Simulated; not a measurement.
# Te_H-Si_Al (+1) in a 64-atom cell of AlH3 (R-3c), part 2 of 2

How does the lattice of AlH3 (R-3c) respond to Te_H-Si_Al at charge +1, and which states lie at the filling edge? The model is a cell of 64 host atoms with 1 H and 1 Al taken out and 1 Te and 1 Si put in.

Plane-wave PAW DFT, PBEsol; relaxation and single points of a defect supercell at fixed charge in a uniform background.

So far: Starting point; Geometry, PBEsol.

### Step 2. Geometry, PBEsol (continued)

Level of this step: plane-wave PAW DFT, PBEsol; relaxation of all atoms of a defect supercell at fixed charge in a uniform background.

Step by step (22 of 38):

| step | energy less that of the first step (eV) | largest force component (eV/Å) |
| --- | --- | --- |
| 1 | 0.0000 | 32.5100 |
| 3 | -16.8576 | 3.2240 |
| 5 | -19.4129 | 0.5772 |
| 6 | -19.6328 | 0.6656 |
| 8 | -19.6130 | 0.5085 |
| 10 | -19.7793 | 0.0798 |
| 12 | -19.7942 | 0.2058 |
| 13 | -19.8034 | 0.1578 |
| 15 | -19.8203 | 0.1673 |
| 17 | -19.8442 | 0.0777 |
| 19 | -19.9247 | 0.2110 |
| 20 | -20.0047 | 0.4203 |
| 22 | -20.2489 | 0.2593 |
| 24 | -20.3904 | 0.1244 |
| 26 | -20.4371 | 0.1921 |
| 27 | -20.4519 | 0.1317 |
| 29 | -20.5035 | 0.1814 |
| 31 | -20.5361 | 0.3094 |
| 33 | -20.5649 | 0.0615 |
| 34 | -20.5457 | 0.1872 |
| 36 | -20.5681 | 0.0613 |
| 38 | -20.5688 | 0.0147 |

Relaxation steps 8, 16, 32, 34, 37 were tried and not accepted.

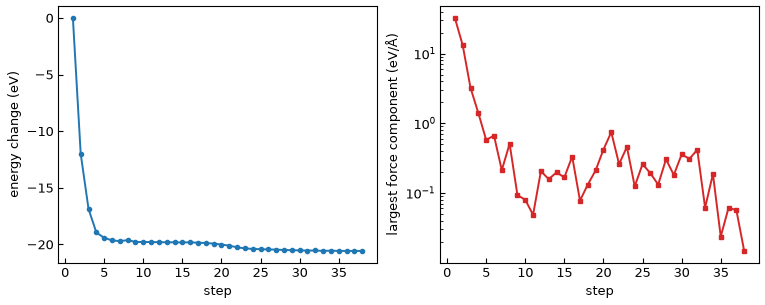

Energy and largest force along the relaxation.

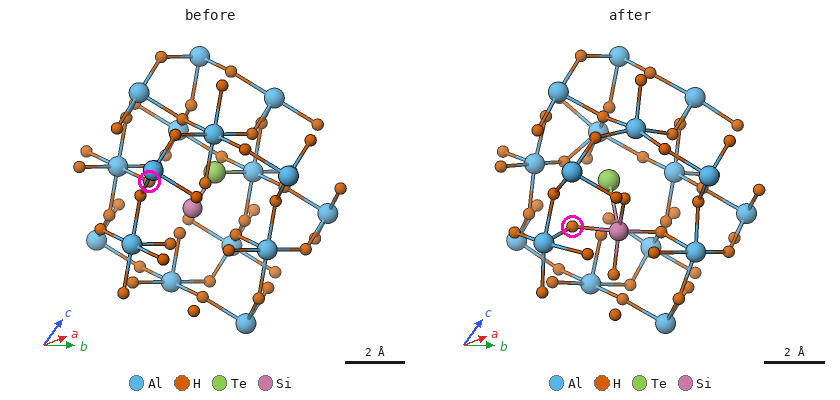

Before and after: the atoms that start within 5 Å of the centre. H13, which moves most, is ringed if it is among them. Bonds to atoms that aren't drawn are left out.

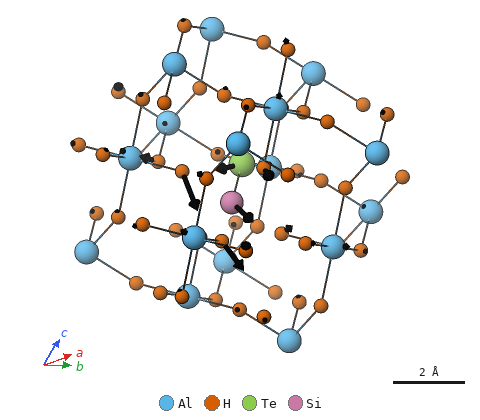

Displacements in the relaxation from the typed sites near the centre, scaled, the mean shift taken out; the longest in the cell stands for 1.74 Å. Bonds to atoms that aren't drawn are left out.

The atoms that moved most (Å, from the sites as typed, ahead of the random displacement, the mean shift of all atoms taken out):

| atom | dx | dy | dz | length |
| --- | --- | --- | --- | --- |
| H13 | 0.400 | 1.665 | -0.292 | 1.737 |
| Si58 | 0.718 | 1.105 | 0.113 | 1.323 |
| H38 | -0.662 | 1.024 | 0.315 | 1.259 |
| Te28 | 0.430 | 0.007 | -0.815 | 0.922 |
| H43 | 0.485 | 0.648 | -0.080 | 0.814 |
| H14 | -0.214 | -0.471 | -0.354 | 0.627 |
| H37 | -0.294 | -0.315 | 0.180 | 0.467 |
| H56 | 0.233 | 0.017 | 0.277 | 0.362 |

The largest force component ends at 0.0147 eV/Å, within the tolerance of 0.02 eV/Å. The energy fell by 20.57 eV, counted from the randomly displaced start.

Neighbours of the ideal centre at the end:

```csv
atom,distance (Å)
Te28,0.714
H23,1.910
H56,1.989
Si58,2.051
H13,2.500
Al25,2.527
H43,2.617
H29,2.678
H27,2.681
```

### Step 3. Single point

Defect states can disperse in a cell of this size, so the energy is taken again at a 2×2×2 shifted mesh, on the relaxed structure. This run also reports how far each state near the gap is spread, and the spin density at the nuclei.

The sampling is now a 2×2×2 shifted mesh.

qp1_M1.point/input.yaml reads:

```yaml
crystal:
  checkpoint: "../qp1_M1.relax.run"
  host: checkpoint
total_charge: 1
basis:
  ecutwfc: 420
  xc_grid: 2
hamiltonian:
  xc: pbesol
kpoints:
  mp_grid: { grid: [2, 2, 2], shift: [0.5, 0.5, 0.5] }
magnetization:
  spin_polarized: true
  initial_magnetization: 1
  spin_locking: { lock_magnetization: hard }
scf:
  occupations: { method: fermi_dirac, width: 0.01 }
  max_iter: 80
output:
  forces: true
  eigenvalues: true
  charged_corrections:
    epsilon: [4.97, 4.97, 5.17]
    static_epsilon: [11.61, 11.61, 14.44]
    defect_position: [0.4375, 0.529345, 0.595655]
  eigenstates: { localisation: true }
  populations: true
  efg: {}
checkpoint:
  read: "../qp1_M1.relax.run"
  write: "../qp1_M1.point.run"
  compress: false
  write_wavefunctions: false
  write_every: 100000
```

Command:

```
dft run input.yaml --threads 2 --pin off --max-ram 3768MiB --backend cpu --events-out ev --progress --plain --runs-dir out
```

Numbers of over 12 decimals in the logs are rounded to 6 here.

Log:

```text
[...]
crystal.checkpoint: the structure is that of <dir>, a `relax` run, at its step 38: its result, under pbesol at a charge of 1 e; 64 atoms read, 0 with a starting moment; crystal.structure_sha256 for this input is
Te: output.efg is read without spin–orbit coupling, which moves field gradients at and beside such atoms by some per cent and up to a factor of two; PAW files take it under magnetization.noncollinear and magnetization.spin_orbit
[...]
Crystal: 64 atoms, lattice volume = 513.518 Å³
Basis set: ecut = 420 eV, 10017 PW (Γ), exchange–correlation on 128×128×128 points (8 copies of the dense FFT grid, shifted against one another)
Bands: 120, of which v1, the nominal top of the filled ones, is band 56 counted from 1 (55 counted from 0)
Symmetry: 1 space group operations
[...]
k-points: 4 of 8 (time reversal used)
[...]
Stability of the state it starts from, as read at its close in the collinear treatment: not read negative (Ritz values of 1 − χ₀K, real part plus size of imaginary part, from 1.1 to 1.3, by its mixing steps under no symmetry); [...]
Starting moments: Σ|m| = 1 μB on 64 of 64 sites; this step starts from the density that it was given
[...]
iter 1 solved again at ethr=3.91e-5 eV; its pass at ethr=3.10e-3 eV (dr2=4.34e-2 eV) is discarded
[...]
SCF iter   7: F=-16126.852184 eV  HF=-16126.852184 eV  |F-HF|=3.82e-11  |Δ(HF+E_count)|=   3.45e-8  Δρ=4.29e-7 (↑4.29e-7 ↓4.24e-7)  dr2=4.56e-9  dr2_m=9.06e-11  M=1.000 μB ∫|m|=1.037 μB  ethr=5.87e-11  ⟨swp⟩=3.6  Hψ=2048  notcnv=0
SCF 1 converged in 7 iterations: F = -16126.852184 eV  dr2 = 4.56e-9
[...]
SCF converged after 7 iterations
[...]
Magnetization: 1.0000 μB (56.0000 up, 55.0000 down)
Absolute magnetization: 1.0404 μB (∫|ρ↑−ρ↓|, with the PAW one-centre terms)
[...]
Per-site moments (μB) at R_I (Å): [(0.00161469, 0.706513), (0.000737804, 0.689267), (0.00323222, 0.716296), [... 61 left out ...]
Free energy (F): -16126.852184 eV
[...]
Internal energy: -16126.852184 eV  (E = F + TS)
E sigma→0 (E₀):  -16126.852184 eV
Fermi energy:    4.610857 (↑ 4.950749, ↓ 3.969522) eV
[...]
--- Forces (eV/Å), atoms counted from 1 ---
  atom   1  Al    -0.02465619     0.06160919    -0.05401110
  atom   2  Al    -0.02569327     0.03967906     0.03211883
  [... 10 atoms left out ...]
  atom  13  H     -0.08705097    -0.07576319    -0.01241490
  [... 9 atoms left out ...]
  atom  23  H      0.00046563     0.02079130    -0.11788083
  [... 1 atom left out ...]
  atom  25  Al     0.01260526     0.03467710    -0.11188245
  [... 1 atom left out ...]
  atom  27  H     -0.04230127    -0.02863443     0.00802414
  atom  28  Te     0.11482516     0.23320971     0.09691070
  atom  29  H     -0.03778252    -0.00597613     0.01815707
  [... 13 atoms left out ...]
  atom  43  H     -0.10588280     0.13365651    -0.03246946
  [... 2 atoms left out ...]
  atom  46  H     -0.01924557    -0.06651941     0.01359137
  [... 9 atoms left out ...]
  atom  56  H      0.05503324    -0.09493979    -0.05005493
  [... 1 atom left out ...]
  atom  58  Si    -0.17471931    -0.16196061     0.01640750
  [... 6 atoms left out ...]
  max |Σ_I F_I| component: 9.41e-6 eV/Å
--- PAW observables at the nuclei: V_zz in 10²¹ V/m², potentials from the cell's mean, atoms counted from 1 ---
  [... 24 lines on atoms farther from the defect left out ...]
  atom  13  H  V_zz =    +1.184434   η = 0.5175   by run symmetry: allowed
            electrostatic potential = -39.562800 V   contact ρ = 3.075541 e/Å³   contact ρ_s (e/Å³): all electrons +0.011665, valence +0.011713
  [... 18 lines on atoms farther from the defect left out ...]
  atom  23  H  V_zz =    +0.868329   η = 0.0304   by run symmetry: allowed
[...]
atom  25  Al V_zz =    +0.765937   η = 0.5589   by run symmetry: allowed
[...]
atom  27  H  V_zz =    +1.191738   η = 0.2202   by run symmetry: allowed
[...]
atom  28  Te V_zz =   +35.639856   η = 0.0774   by run symmetry: allowed
[...]
atom  29  H  V_zz =    +1.063338   η = 0.2926   by run symmetry: allowed
[...]
atom  43  H  V_zz =    +1.261912   η = 0.0236   by run symmetry: allowed
[...]
atom  46  H  V_zz =    +1.053874   η = 0.2775   by run symmetry: allowed
[...]
atom  56  H  V_zz =    +0.907162   η = 0.7403   by run symmetry: allowed
[...]
atom  58  Si V_zz =    -7.560424   η = 0.4126   by run symmetry: allowed
[...]
F Makov-Payne    = n/a  (the rows are of the electrons' constant alone; dft place-levels tells what screens the charge)
[...]
--- Band table (eV; the first three rows and the last of 8) ---
[...]
[... further k-points left out ...]
--- Löwdin populations: 64 sites ---
  site symbol       q [e]    m [muB]
     0     Al      2.3288     0.0117
     1     Al      2.3789     0.0100
  [... 10 atoms left out ...]
    12      H      1.1321     0.0041
  [... 9 atoms left out ...]
    22      H      1.1444     0.1116
  [... 1 atom left out ...]
    24     Al      2.4392     0.0034
  [... 1 atom left out ...]
    26      H      1.1924     0.0006
    27     Te     15.6745     0.4110
    28      H      1.1853     0.0002
  [... 13 atoms left out ...]
    42      H      1.0955    -0.0013
  [... 2 atoms left out ...]
    45      H      1.1828     0.0020
  [... 9 atoms left out ...]
    55      H      1.1172     0.0025
  [... 1 atom left out ...]
    57     Si      3.4860     0.0119
  [... 6 atoms left out ...]
  spilling = 0.008624 (of n_electrons = 111.000000)
```

Elapsed: 72 s, on 2 threads of Arm Neoverse V1, shared host; peak memory 1.3 GiB.

Under PBEsol at a 2×2×2 shifted mesh the largest force component on this structure is 0.23 eV/Å, so it isn't at rest in these settings.

From eigenstates.tsv, first k-point; energies on the run's zero. The participation number counts the atoms that a state is spread over, of 64; bands count from 0.

| spin | band | energy (eV) | occupation | participation | largest share on | share |
| --- | --- | --- | --- | --- | --- | --- |
| down | 49 | 1.810 | 1.00 | 34.5 | H23 | 0.07 |
| down | 50 | 2.005 | 1.00 | 26.8 | H60 | 0.07 |
| down | 51 | 2.131 | 1.00 | 25.8 | H39 | 0.08 |
| down | 52 | 2.275 | 1.00 | 25.7 | Te28 | 0.12 |
| down | 53 | 2.817 | 1.00 | 16.7 | Te28 | 0.20 |
| down | 54 | 3.079 | 1.00 | 19.3 | H13 | 0.11 |
| down | 55 | 4.660 | 0.00 | 12.7 | Te28 | 0.21 |
| down | 56 | 5.391 | 0.00 | 40.8 | Al41 | 0.06 |
| down | 57 | 5.803 | 0.00 | 57.3 | Al18 | 0.03 |
| down | 58 | 5.988 | 0.00 | 56.6 | Al25 | 0.03 |
| down | 59 | 6.437 | 0.00 | 53.6 | Al18 | 0.03 |
| up | 50 | 1.989 | 1.00 | 26.0 | H12 | 0.07 |
| up | 51 | 2.110 | 1.00 | 25.0 | H39 | 0.08 |
| up | 52 | 2.223 | 1.00 | 26.2 | Te28 | 0.11 |
| up | 53 | 2.759 | 1.00 | 17.2 | Te28 | 0.19 |
| up | 54 | 3.033 | 1.00 | 19.4 | H13 | 0.12 |
| up | 55 | 4.279 | 1.00 | 10.7 | Te28 | 0.24 |
| up | 56 | 5.340 | 0.00 | 40.2 | Al41 | 0.07 |
| up | 57 | 5.769 | 0.00 | 57.1 | Al18 | 0.03 |
| up | 58 | 5.944 | 0.00 | 56.6 | Al57 | 0.03 |
| up | 59 | 6.385 | 0.00 | 53.8 | Al18 | 0.03 |
| up | 60 | 6.644 | 0.00 | 55.3 | Al9 | 0.03 |

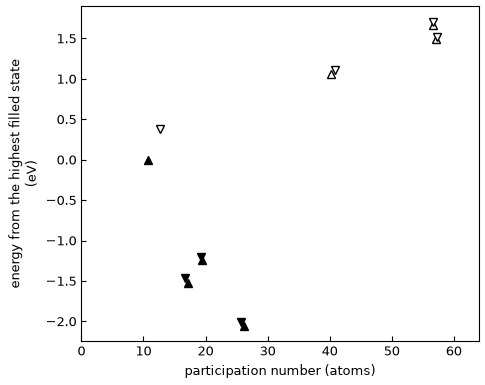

States next to the filling edge at the first k-point: energy against spread. Filled marks are occupied, open marks empty; triangles up and down are the spins.

Under PBEsol at the first k-point of a 2×2×2 shifted mesh, the highest filled state is spin up, spread over 11 of 64 atoms, and the lowest empty one, 0.38 eV above it, is spin down, spread over 13 of 64 atoms.

Valence electrons by atom (Löwdin), nearest atoms first, with the excess over far atoms of the same element, which can also hold differences between inequivalent host sites (the log counts sites from 0):

```csv
atom,distance from the centre (Å),electrons,excess
Te28,0.71,15.674,-
H23,1.91,1.144,-0.048
H56,1.99,1.117,-0.075
Si58,2.05,3.486,-
H13,2.50,1.132,-0.060
Al25,2.53,2.439,0.104
H43,2.62,1.096,-0.097
H29,2.68,1.185,-0.007
```

The largest moments in the atoms' spheres: H23 0.10, Te28 0.08, H48 0.03, Al17 0.02, H22 0.01, H24 0.01 μB.

Isotropic hyperfine couplings from the contact spin densities (Fermi contact term with core polarisation, no dipolar part), the largest:

```
atom  isotope  distance from the centre (Å)  contact spin density (e/Å³)  A (MHz)
 H23       1H                          1.91                        0.313    207.4
Te28    125Te                          0.71                        0.961   -202.5
Al17     27Al                          3.56                         1.13    194.4
Al34     27Al                          4.20                        0.626    108.2
Al50     27Al                          4.04                        0.417     72.0
Si58     29Si                          2.05                        0.409    -53.8
 H48       1H                          2.90                       0.0741     49.1
 H22       1H                          4.00                       0.0562     37.2
Al49     27Al                          3.64                        0.160     27.6
 Al1     27Al                          4.77                        0.158     27.2
```

### Step 4. Outcome

```json
{
 "charge": "+1",
 "total moment": "1.00 μB, locked in the input",
 "energy gained in the first finished relaxation of this state as set up": "20.57 eV, from the randomly displaced start",
 "largest displacement from the ideal sites": "1.74 Å",
 "atoms nearest to the centre": "Te 0.71, H 1.91, H 1.99, Si 2.05, H 2.50, Al 2.53 Å",
 "highest filled state at the first k-point": "spin up, spread over 11 of 64 atoms",
 "lowest empty state at the first k-point": "0.38 eV above it, spin down, spread over 13 of 64 atoms"
}
```

**Reading.** At charge +1 the cell relaxes by 20.57 eV from its start (a figure that depends in part on that start) in its first finished relaxation; after the last one (PBEsol) atoms stand up to 1.74 Å from the ideal sites; at the first k-point the highest filled state is spread over 11 of 64 atoms and the lowest empty one lies 0.38 eV above it. The energy fell by 20.569 eV from the randomly displaced start; against the sites as typed, H13 ends farthest off, by 1.74 Å, once the mean shift is taken out. What this leaves open: the images are only 8.7 Å apart; PBEsol makes the gap too small and tends to spread out bound carriers; spin–orbit coupling, which can matter with heavy atoms, is left out; force components of up to 0.23 eV/Å remain in a run at the final settings.

[Logs are printed without paths, hosts, clocks, repeated set-up lines and the standing remarks that a program may print on its own settings, such as how far it seeks lower states.]

[Hosts, paths, dates, database ids (printed as entryN), source tags and the programs' standing remarks are cut or masked in the printed files.]

[A defect's name tells the site on which it was built; relaxed atoms can leave that site.]

[For some hosts the program warned that the k-mesh of the response run may be too coarse for force constants and the static dielectric constant; such warnings are not shown here.]
